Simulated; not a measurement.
# Which axis? Three views of Na₄Ti₅O₁₂

Na₄Ti₅O₁₂ in the trigonal space group P3̄; a = 5.314 Å and c = 9.539 Å. This is the relaxed structure, by r²SCAN.

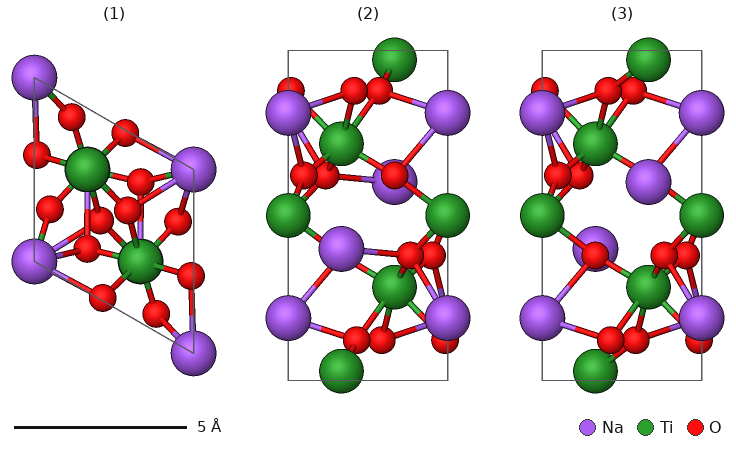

**Which panel looks down c?** Panel (1). Down c the outline of a hexagonal cell is a rhombus with angles of 60° and 120°, 5.31 Å on a side. The other two show rectangles of 4.60 by 9.54 Å, since a and b make an angle of 120° and so one of them is seen foreshortened.

Atoms that lie behind one another merge in such a view: the 30 balls drawn show at 24 places down a, 24 places down b and 18 places down c.

Whether Na₄Ti₅O₁₂ takes this structure at room conditions isn't tested here.

Cost of the run (cell relaxation, r2SCAN, Na4Ti5O12, 21 atoms, k-mesh 6×6×3, cutoff 500 eV): 82 s of wall time on 4 threads of Arm Neoverse V1, shared host.
